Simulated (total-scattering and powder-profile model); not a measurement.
# Al₂NiO₄: how vibrations blur the distances

Al₂NiO₄ in the monoclinic space group Cm, with a = 9.947 Å, b = 5.776 Å, c = 23.546 Å and β = 98.5° (computed by DFT). G(r) was computed for X-rays from the same positions with three strengths of thermal motion, and cut at Q = 22 Å⁻¹.

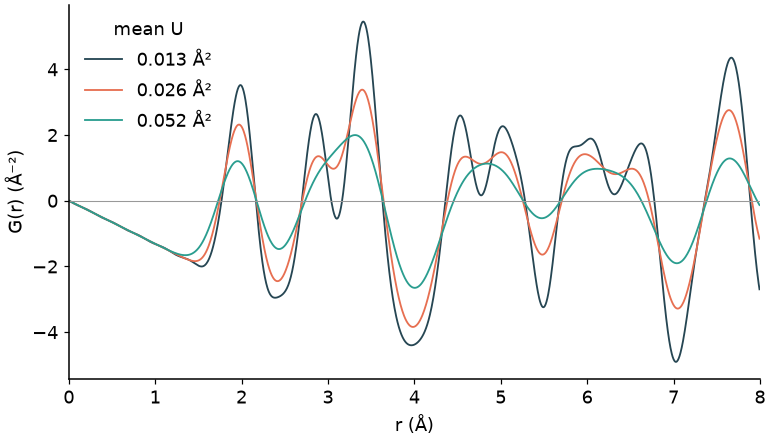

The highest peak shown, at 3.41 Å, sinks from 5.4 to 2.0 Å⁻² as the mean square displacement of the atoms (along one direction) goes from 0.013 to 0.052 Å². A pair's distance spreads by the displacements of both atoms, so its peak has the variance Uᵢ + Uⱼ; the number of pairs, and with it the area, stays. The model lets near neighbours move partly together, which keeps the first peaks sharper than the far ones. Whether Al₂NiO₄ takes this structure at room conditions isn't tested here.
